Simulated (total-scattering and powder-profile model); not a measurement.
# What X-rays and neutrons weigh differently in GaAsO₄

GaAsO₄ in the orthorhombic space group C222₁, a = 7.024 Å, b = 7.048 Å and c = 7.142 Å (computed by DFT). Both functions were computed from this structure, cut at Q = 40 Å⁻¹.

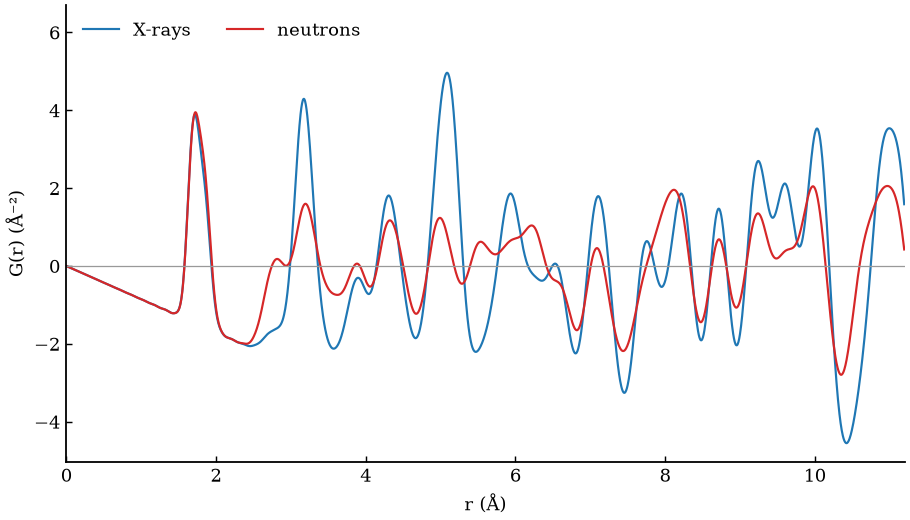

Every pair of atoms contributes at the same distance to both curves, but not with the same weight, since it counts by the product of what both atoms scatter. As–As pairs, nearest at 4.28 Å, have a weight of 4.25 with X-rays and 1.13 with neutrons (1 would be a pair of average scatterers). X-rays weigh atoms by their electrons (As 33, Ga 31 and O 8), neutrons by nuclear scattering lengths (As 6.6 fm, Ga 7.3 fm and O 5.8 fm). The run says nothing on whether this crystal structure is the stable one.
